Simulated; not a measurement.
Run report: ZrS, single-point calculation

- system: ZrS (Fm-3m, 54 atoms in the cell)
- method: DFT PBE, scalar-relativistic, plane waves, PAW, no spin polarisation

The structure derives from an entry of the Crystallography Open Database.

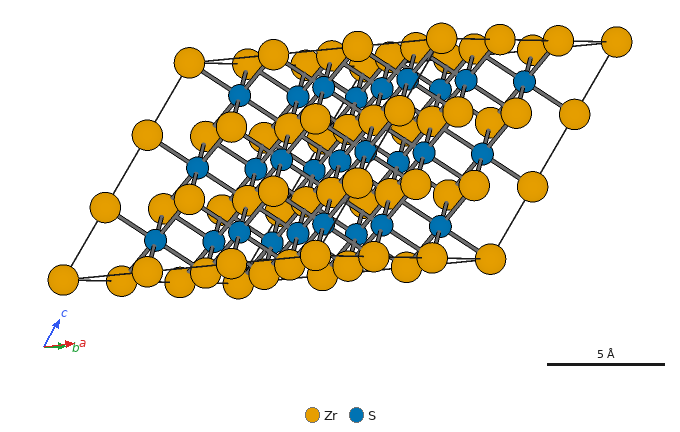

*The input geometry (ball-and-stick view of the cell of the calculation, seen at an oblique angle). An atom can appear more than once, as a periodic image.*

Near neighbours in the periodic cell (some may lie outside the picture): Zr has 6 S at 2.62 to 2.63 Å; S has 6 Zr at 2.62 to 2.63 Å.

Input file
```yaml
crystal:
  lattice:
    - [0.0, 7.875, 7.875]
    - [7.875, 0.0, 7.875]
    - [7.875, 7.875, 0.0]
  atoms:
    - { symbol: Zr, position: [0.0, 0.0, 0.0] }
    - { symbol: Zr, position: [0.0, 0.0, 0.333333] }
    - { symbol: Zr, position: [0.0, 0.0, 0.666667] }
    - { symbol: Zr, position: [0.0, 0.333333, 0.0] }
    - { symbol: Zr, position: [0.0, 0.333333, 0.333333] }
    - { symbol: Zr, position: [0.0, 0.333333, 0.666667] }
    - { symbol: Zr, position: [0.0, 0.666667, 0.0] }
    - { symbol: Zr, position: [0.0, 0.666667, 0.333333] }
    - { symbol: Zr, position: [0.0, 0.666667, 0.666667] }
    - { symbol: Zr, position: [0.333333, 0.0, 0.0] }
    - { symbol: Zr, position: [0.333333, 0.0, 0.333333] }
    - { symbol: Zr, position: [0.333333, 0.0, 0.666667] }
    - { symbol: Zr, position: [0.333333, 0.333333, 0.0] }
    - { symbol: Zr, position: [0.333333, 0.333333, 0.333333] }
    - { symbol: Zr, position: [0.333333, 0.333333, 0.666667] }
    - { symbol: Zr, position: [0.333333, 0.666667, 0.0] }
    - { symbol: Zr, position: [0.333333, 0.666667, 0.333333] }
    - { symbol: Zr, position: [0.333333, 0.666667, 0.666667] }
    - { symbol: Zr, position: [0.666667, 0.0, 0.0] }
    - { symbol: Zr, position: [0.666667, 0.0, 0.333333] }
    - { symbol: Zr, position: [0.666667, 0.0, 0.666667] }
    - { symbol: Zr, position: [0.666667, 0.333333, 0.0] }
    - { symbol: Zr, position: [0.666667, 0.333333, 0.333333] }
    - { symbol: Zr, position: [0.666667, 0.333333, 0.666667] }
    - { symbol: Zr, position: [0.666667, 0.666667, 0.0] }
    - { symbol: Zr, position: [0.666667, 0.666667, 0.333333] }
    - { symbol: Zr, position: [0.666667, 0.666667, 0.666667] }
    - { symbol: S, position: [0.166667, 0.166667, 0.166667] }
    - { symbol: S, position: [0.166667, 0.166667, 0.5] }
    - { symbol: S, position: [0.166667, 0.166667, 0.833333] }
    - { symbol: S, position: [0.166667, 0.5, 0.166667] }
    - { symbol: S, position: [0.166667, 0.5, 0.5] }
    - { symbol: S, position: [0.166667, 0.5, 0.833333] }
    - { symbol: S, position: [0.166667, 0.833333, 0.166667] }
    - { symbol: S, position: [0.166667, 0.833333, 0.5] }
    - { symbol: S, position: [0.166667, 0.833333, 0.833333] }
    - { symbol: S, position: [0.5, 0.166667, 0.166667] }
    - { symbol: S, position: [0.5, 0.166667, 0.5] }
    - { symbol: S, position: [0.5, 0.166667, 0.833333] }
    - { symbol: S, position: [0.5, 0.5, 0.166667] }
    - { symbol: S, position: [0.5, 0.5, 0.5] }
    - { symbol: S, position: [0.5, 0.5, 0.833333] }
    - { symbol: S, position: [0.5, 0.833333, 0.166667] }
    - { symbol: S, position: [0.5, 0.833333, 0.5] }
    - { symbol: S, position: [0.5, 0.833333, 0.833333] }
    - { symbol: S, position: [0.833333, 0.166667, 0.166667] }
    - { symbol: S, position: [0.833333, 0.166667, 0.5] }
    - { symbol: S, position: [0.833333, 0.166667, 0.833333] }
    - { symbol: S, position: [0.833333, 0.5, 0.166667] }
    - { symbol: S, position: [0.833333, 0.5, 0.5] }
    - { symbol: S, position: [0.833333, 0.5, 0.833333] }
    - { symbol: S, position: [0.833333, 0.833333, 0.166667] }
    - { symbol: S, position: [0.833333, 0.833333, 0.5] }
    - { symbol: S, position: [0.833333, 0.833333, 0.833333] }
basis:
  ecutwfc: 420
  fft_grid_basis: typed
kpoints:
  mp_grid: { grid: [1, 1, 1] }
hamiltonian:
  xc: pbe
  pseudopotentials: { kind: paw }
scf:
  occupations: { method: gaussian, width: 0.05 }
output:
  forces: true
  stress: false
  eigenvalues: true
  bader: false
  write_density: true
  volumetric_format: npy
```

Run as:
```bash
dft run input.yaml --threads 8 --pin off --max-ram 16384MiB --backend cpu --events-out ev --progress --plain --runs-dir out
```

The program's output
```
Warning: the atoms were moved onto the symmetric positions of the space group found under crystal.symmetry.tolerance 1.0e-5 (fractional; no operation is sought that the atoms, as they stand in a round, miss by more than twice it, and no atom is moved by as much as it), and the run uses the moved positions. Before a round's move an operation carried an atom to 1.82e-5 Å from where it should land, the largest such distance. Atom 13 (counting from 0) moved farthest, by 9.09e-6 Å; the longest move in fractions of the cell, of whichever atom, is 0.05 of the tolerance, in 1 round. To run the atoms as typed, lower crystal.symmetry.tolerance until the operations that they miss are no longer found, or set crystal.symmetry.detect: false (a key that needs symmetry detection or time reversal refuses this as the deck is read). The positions used, in the order of the run's atom list: position: [0.0, 0.0, 0.0]; position: [0.0, 0.0, 0.3333333333333333]; position: [0.0, 0.0, 0.6666666666666666]; position: [0.0, 0.3333333333333333, 0.0]; position: [0.0, 0.3333333333333333, 0.3333333333333333]; position: [0.0, 0.3333333333333333, 0.6666666666666666]; position: [0.0, 0.6666666666666666, 0.0]; position: [0.0, 0.6666666666666666, 0.3333333333333333]; position: [0.0, 0.6666666666666666, 0.6666666666666666]; position: [0.3333333333333333, 0.0, 0.0]; position: [0.3333333333333333, 0.0, 0.3333333333333333]; position: [0.3333333333333333, 0.0, 0.6666666666666666]; position: [0.3333333333333333, 0.3333333333333333, 0.0]; position: [0.3333333333333333, 0.3333333333333333, 0.3333333333333333]; position: [0.3333333333333333, 0.3333333333333333, 0.6666666666666666]; position: [0.3333333333333333, 0.6666666666666666, 0.0]; position: [0.3333333333333333, 0.6666666666666666, 0.3333333333333333]; position: [0.3333333333333333, 0.6666666666666666, 0.6666666666666666]; position: [0.6666666666666666, 0.0, 0.0]; position: [0.6666666666666666, 0.0, 0.3333333333333333]; position: [0.6666666666666666, 0.0, 0.6666666666666666]; position: [0.6666666666666666, 0.3333333333333333, 0.0]; position: [0.6666666666666666, 0.3333333333333333, 0.3333333333333333]; position: [0.6666666666666666, 0.3333333333333333, 0.6666666666666666]; position: [0.6666666666666666, 0.6666666666666666, 0.0]; position: [0.6666666666666666, 0.6666666666666666, 0.3333333333333333]; position: [0.6666666666666666, 0.6666666666666666, 0.6666666666666666]; position: [0.16666666666666666, 0.16666666666666666, 0.16666666666666666]; position: [0.16666666666666666, 0.16666666666666666, 0.5]; position: [0.16666666666666666, 0.16666666666666666, 0.8333333333333333]; position: [0.16666666666666666, 0.5, 0.16666666666666666]; position: [0.16666666666666666, 0.5, 0.5]; position: [0.16666666666666666, 0.5, 0.8333333333333333]; position: [0.16666666666666666, 0.8333333333333333, 0.16666666666666666]; position: [0.16666666666666666, 0.8333333333333333, 0.5]; position: [0.16666666666666666, 0.8333333333333333, 0.8333333333333333]; position: [0.5, 0.16666666666666666, 0.16666666666666666]; position: [0.5, 0.16666666666666666, 0.5]; position: [0.5, 0.16666666666666666, 0.8333333333333333]; position: [0.5, 0.5, 0.16666666666666666]; position: [0.5, 0.5, 0.5]; position: [0.5, 0.5, 0.8333333333333333]; position: [0.5, 0.8333333333333333, 0.16666666666666666]; position: [0.5, 0.8333333333333333, 0.5]; position: [0.5, 0.8333333333333333, 0.8333333333333333]; position: [0.8333333333333333, 0.16666666666666666, 0.16666666666666666]; position: [0.8333333333333333, 0.16666666666666666, 0.5]; position: [0.8333333333333333, 0.16666666666666666, 0.8333333333333333]; position: [0.8333333333333333, 0.5, 0.16666666666666666]; position: [0.8333333333333333, 0.5, 0.5]; position: [0.8333333333333333, 0.5, 0.8333333333333333]; position: [0.8333333333333333, 0.8333333333333333, 0.16666666666666666]; position: [0.8333333333333333, 0.8333333333333333, 0.5]; position: [0.8333333333333333, 0.8333333333333333, 0.8333333333333333];
Engine: dft, x86_64-unknown-linux-gnu
Pseudopotentials: kind: paw
Pseudopotential: Zr, paw, valence charge 12, recommended cutoff 420 eV (normal), Zr.paw
Pseudopotential: S, paw, valence charge 6, recommended cutoff 420 eV (normal), S.paw
Functional definition: PBE
  parameter kappa = 0.804
  parameter beta = 0.06672455060314922
  exchange = pbe_x(kappa = kappa, mu = beta*pi^2/3)
  correlation = pbe_c(beta = beta)
Crystal: 54 atoms, lattice volume = 976.746 Å³
Basis set: ecut = 420 eV, 19195 PW (Γ), exchange–correlation on 150×150×150 points (8 copies of the dense FFT grid, shifted against one another)
Bands: 297, of which v1, the nominal top of the filled ones, is band 243 counted from 1 (242 counted from 0)
Symmetry: 1296 space group operations
Space group: Fm-3m (ITA 225), of the structure as read, at distance tolerance 9.9e-5 Å
k-points: 1
Non-local potential: Zr, projectors of the file, l = 0: 3, l = 1: 2, l = 2: 2, l = 3: 2
Non-local potential: S, projectors of the file, l = 0: 2, l = 1: 2, l = 2: 2
PAW form: soft (Blöchl's): semilocal exchange-correlation on the pseudo side does not see the compensation charge
PAW one-centre angular grid: Zr, 590 points (default); XC on 64 Gauss nodes
PAW one-centre angular grid: S, 110 points (default); XC on 64 Gauss nodes
Initial density: superposition of atomic densities (neutral atoms: chi_scale 0, normalization atom), corrected by the library's trained network
Initial wavefunctions: pseudopotential atomic-orbital guess
Functional: x = pbe(κ = 0.804, μ = 0.2195149727645171), c = pbe(β = 0.06672455060314922)
SCF iter   1: F=—  HF=-137389.181932 eV  |F-HF|=—  |Δ(HF+E_count)|=         —  Δρ=4.36e-3  dr2=3.18e-1  ethr=1.77e-3  ⟨swp⟩=7.0  Hψ=1117  notcnv=0
preconditioner: auto → Kerker (q_TF=auto, 2.429 Å⁻¹)  [metal: Δε(μ)=0.001 eV  Ē_g=7.657 eV  σ=0.050 eV  W_gap=0.01  n_scr=258 (ndim 8)  ℏωp=19.5 eV  f_vac=0.000  D(μ)=181.78/eV (n_scr^D=3214)]
SCF iter   2: F=—  HF=-137389.075060 eV  |F-HF|=—  |Δ(HF+E_count)|=   1.07e-1  Δρ=2.41e-3  dr2=8.63e-2  ethr=6.55e-5  ⟨swp⟩=2.0  Hψ=414  notcnv=0
preconditioner: auto → Resta (q_TF=auto, 2.429 Å⁻¹)  ε∞=7.3  [insulator: Δε(μ)=0.540 eV  Ē_g=7.766 eV  σ=0.050 eV  W_gap=0.50  n_scr=258 (ndim 8)  ℏωp=19.5 eV  f_vac=0.000  D(μ)=184.92/eV (n_scr^D=3286)  ε∞_Penn≈7.3]
SCF iter   3: F=—  HF=-137389.061505 eV  |F-HF|=—  |Δ(HF+E_count)|=   1.36e-2  Δρ=4.90e-4  dr2=2.07e-3  ethr=1.78e-5  ⟨swp⟩=3.0  Hψ=516  notcnv=0
SCF iter   4: F=—  HF=-137389.062086 eV  |F-HF|=—  |Δ(HF+E_count)|=   5.81e-4  Δρ=7.17e-5  dr2=3.65e-5  ethr=4.26e-7  ⟨swp⟩=3.0  Hψ=412  notcnv=0
SCF iter   5: F=—  HF=-137389.064941 eV  |F-HF|=—  |Δ(HF+E_count)|=   2.85e-3  Δρ=1.44e-5  dr2=1.60e-6  ethr=7.52e-9  ⟨swp⟩=2.0  Hψ=516  notcnv=0
SCF iter   6: F=-137389.064941 eV  HF=-137389.064941 eV  |F-HF|=5.76e-9  |Δ(HF+E_count)|=   4.58e-7  Δρ=1.89e-6  dr2=2.78e-8  ethr=2.06e-11  ⟨swp⟩=10.0  Hψ=1219  notcnv=0
SCF 1 converged in 6 iterations: F = -137389.064941 eV  dr2 = 2.78e-8
  greatest PAW one-centre occupation: 0.996 electrons in one spin orbital (limit 2), on the Zr atom at site 26 (counted from 0), in its partial waves of l = 0
```

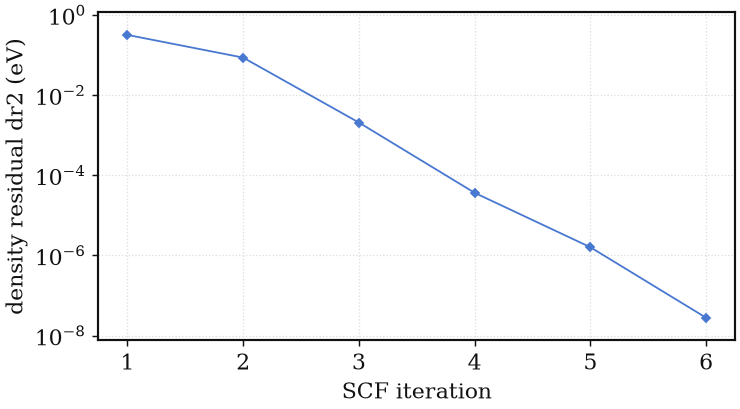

*Convergence of the self-consistent field: density residual dr2 against the SCF iteration.*

The residual falls at every step.

```
SCF converged after 6 iterations
Free energy (F): -137389.064941 eV
Harris-Foulkes:  -137389.064941 eV  (|F-HF|=5.76e-9)
Internal energy: -137388.822195 eV  (E = F + TS)
E sigma→0 (E₀):  -137388.943568 eV
Entropy (-TS):   -0.242746 eV (-4.495 meV/atom)
Fermi energy:    14.652908 eV
--- Per-component energies (eV) ---
  E_band       = -1972.273951
  E_kinetic    = 11997.402002
  E_local      = -18846.638955  (includes V_loc(G=0)·N_el)
  E_nonlocal   = 2906.160111
  E_hartree    = 5934.350321
  E_xc         = -7044.576106
  E_vxc        = -7597.680079  (∫ρ·V_xc dr)
  E_paw        = -95967.074689  (= ΣΔE_a)
  E_vpaw       = -2300.196991  (= ΣTr[D̂ρ^β])
  E_aug_tail   = 0.000711  (compensation charges beyond the density's cutoff)
  E_ewald      = -36368.445590
  E_smearing   = -0.242746  (= −TS)
  E_closure    = -0.000000  (closes the sum)
  Σ components = -137389.064941   (vs F -137389.064941, Δ=0.00e0)
--- Forces (eV/Å), atoms counted from 1 ---
  atom   1  Zr    -0.00000000     0.00000000     0.00000000
  atom   2  Zr    -0.00000000     0.00000000     0.00000000
  atom   3  Zr     0.00000000     0.00000000    -0.00000000
  atom   4  Zr    -0.00000000     0.00000000    -0.00000000
  atom   5  Zr    -0.00000000     0.00000000    -0.00000000
  atom   6  Zr    -0.00000000     0.00000000    -0.00000000
  atom   7  Zr    -0.00000000     0.00000000     0.00000000
  atom   8  Zr    -0.00000000     0.00000000     0.00000000
  atom   9  Zr    -0.00000000     0.00000000    -0.00000000
  atom  10  Zr    -0.00000000     0.00000000    -0.00000000
  atom  11  Zr    -0.00000000     0.00000000    -0.00000000
  atom  12  Zr    -0.00000000     0.00000000     0.00000000
  atom  13  Zr    -0.00000000     0.00000000    -0.00000000
  atom  14  Zr    -0.00000000     0.00000000    -0.00000000
  atom  15  Zr    -0.00000000    -0.00000000    -0.00000000
  atom  16  Zr    -0.00000000     0.00000000    -0.00000000
  atom  17  Zr    -0.00000000     0.00000000    -0.00000000
  atom  18  Zr    -0.00000000     0.00000000     0.00000000
  atom  19  Zr    -0.00000000     0.00000000    -0.00000000
  atom  20  Zr    -0.00000000     0.00000000    -0.00000000
  atom  21  Zr    -0.00000000     0.00000000    -0.00000000
  atom  22  Zr    -0.00000000     0.00000000    -0.00000000
  atom  23  Zr    -0.00000000     0.00000000    -0.00000000
  atom  24  Zr    -0.00000000     0.00000000    -0.00000000
  atom  25  Zr    -0.00000000     0.00000000    -0.00000000
  atom  26  Zr    -0.00000000     0.00000000    -0.00000000
  atom  27  Zr    -0.00000000     0.00000000    -0.00000000
  atom  28  S     -0.00000000    -0.00000000    -0.00000000
  atom  29  S     -0.00000000     0.00000000     0.00000000
  atom  30  S     -0.00000000    -0.00000000     0.00000000
  atom  31  S     -0.00000000    -0.00000000    -0.00000000
  atom  32  S     -0.00000000    -0.00000000     0.00000000
  atom  33  S     -0.00000000    -0.00000000    -0.00000000
  atom  34  S     -0.00000000    -0.00000000     0.00000000
  atom  35  S     -0.00000000    -0.00000000     0.00000000
  atom  36  S     -0.00000000    -0.00000000     0.00000000
  atom  37  S     -0.00000000    -0.00000000    -0.00000000
  atom  38  S     -0.00000000     0.00000000    -0.00000000
  atom  39  S     -0.00000000    -0.00000000    -0.00000000
  atom  40  S     -0.00000000     0.00000000     0.00000000
  atom  41  S     -0.00000000    -0.00000000     0.00000000
  atom  42  S     -0.00000000     0.00000000    -0.00000000
  atom  43  S     -0.00000000    -0.00000000     0.00000000
  atom  44  S     -0.00000000    -0.00000000    -0.00000000
  atom  45  S     -0.00000000     0.00000000     0.00000000
  atom  46  S     -0.00000000    -0.00000000    -0.00000000
  atom  47  S     -0.00000000     0.00000000    -0.00000000
  atom  48  S     -0.00000000     0.00000000    -0.00000000
  atom  49  S     -0.00000000     0.00000000    -0.00000000
  atom  50  S     -0.00000000     0.00000000    -0.00000000
  atom  51  S     -0.00000000     0.00000000    -0.00000000
  atom  52  S     -0.00000000    -0.00000000    -0.00000000
  atom  53  S     -0.00000000     0.00000000    -0.00000000
  atom  54  S     -0.00000000     0.00000000    -0.00000000
  max |Σ_I F_I| component: 1.51e-23 eV/Å
--- Band table (eV) ---
  k-point 0: bands = ["-35.4981", "-35.4789", "-35.4789", "-35.4789", "-35.4789", "-35.4789", "-35.4789", "-35.4789", "-35.4789", "-35.4728", ... 87 levels left out ..., "-13.4789", "-13.4789", "-13.4789", "-13.4789", "-13.4789", "-13.4789", "-13.4789", "-13.4789", "-13.4564", "-13.4564", "-13.4564", "-1.2229", "-0.3759", "-0.3759", "-0.3759", "-0.3759", "-0.3759", "-0.3759", "-0.1339", "-0.1339", "-0.1339", "-0.1339", "-0.1339", "-0.1339", "-0.1339", "-0.1339", "0.0178", "0.0178", "0.0178",
      "0.0178", "0.0178", "0.0178", "0.0178", "0.0178", "0.0178", "0.0178", "0.0178", "0.0178", "7.4887", "7.4887", "7.4887", "7.4887", "7.4887", "7.4887", "7.4887", "7.4887", "7.7541", "7.7541", "7.7541", "7.7541", "7.7541", "7.7541", "7.7541", "7.7541", "7.7541", "7.7541", "7.7541", "7.7541", "7.8642", "7.8642", "7.8642", "7.8642", "7.8642", "7.8642", "8.6110", "8.6110", "8.6110", "8.6110", "8.6110",
      "8.6110", "8.6110", "8.6110", "8.6110", "8.6110", "8.6110", "8.6110", "9.0229", "9.0229", "9.0229", "9.0229", "9.0229", "9.0229", "9.0229", "9.0229", "9.0229", "9.0229", "9.0229", "9.0229", "9.0307", "9.0307", "9.0307", "9.0307", "9.0307", "9.0307", "9.0307", "9.0307", "9.0307", "9.0307", "9.0307", "9.0307", "9.0307", "9.0307", "9.0307", "9.0307", "10.1525", "10.1525", "10.1525", "10.1525", "10.1525",
      "10.1525", "10.1525", "10.1525", "10.1525", "10.1525", "10.1525", "10.1525", "11.0911", "11.0911", "11.0911", "11.5677", "11.5677", "11.5677", "11.5677", "11.5677", "11.5677", "13.2325", "13.2325", "13.2325", "13.8907", "13.8907", "14.1123", "14.1123", "14.1123", "14.1123", "14.1123", "14.1123", "14.1123", "14.1123", "14.1123", "14.1123", "14.1123", "14.1123", "14.6540", "14.6540", "14.6540", "14.6540", "14.6540", "14.6540", "14.6540",
      "14.6540", "14.7285", "14.7285", "14.7285", "14.7285", "14.7285", "14.7285", "15.0216", "15.0216", "15.0216", "15.0216", "15.0216", "15.0216", "15.0216", "15.0216", "15.0216", "15.0216", "15.0216", "15.0216", "15.0216", "15.0216", "15.0216", "15.0216", "15.8977", "15.8977", "15.8977", "15.8977", "15.8977", "15.8977", "15.8977", "15.8977", "15.8977", "15.8977", "15.8977", "15.8977", "16.1948", "16.1948", "16.1948", "16.1948", "16.1948",
      "16.1948", "16.1948", "16.1948", "16.1948", "16.1948", "16.1948", "16.1948", "16.4684", "16.6080", "16.6080", "16.6080"]
```

Summary

- outcome: converged
- space group (tolerance 0.01 Å): Fm-3m (225)
- electrons treated: 486
- free energy: −137389.0649 eV
- Fermi energy: 14.653 eV
- gap on the k-point mesh: none (metallic)
- largest force (length of the vector): under 0.001 eV/Å
- hardware: 8 threads of Intel Xeon (Sapphire Rapids), 32 GiB of memory available, shared host
- wall time: 2.1 s (CPU time 13 s)
- peak memory: 1.3 GiB

The program warns: the structure was made exactly symmetric. The k-point mesh is coarse for a cell of this size, so the results may not be converged.
